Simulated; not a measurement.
# Which axis? Three views of AuTe₂

Calaverite (AuTe₂), trigonal, space group P3̄m1 (No. 164), with a = 4.155 Å and c = 5.085 Å. The picture shows the structure after relaxing cell and atoms with PBEsol.

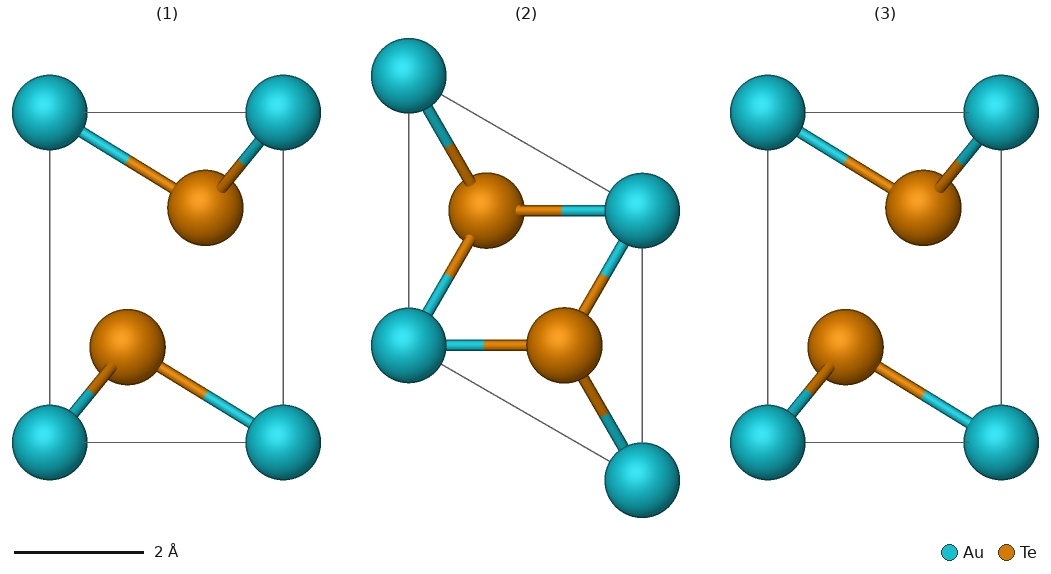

**Which panel looks down c?** Panel (2). Down c the outline of a hexagonal cell is a rhombus with angles of 60° and 120°, 4.15 Å on a side. The other two show rectangles of 3.60 by 5.09 Å, since a and b make an angle of 120° and so one of them is seen foreshortened.

Atoms that lie behind one another merge in such a view: the 10 balls drawn show at 6 places down a, 6 places down b and 6 places down c.

Run time: 13 s on 8 threads of Intel Xeon at 2.70GHz, shared host (cell relaxation, PBEsol, Te2Au, 3 atoms, k-mesh 12×12×8, cutoff 420 eV).
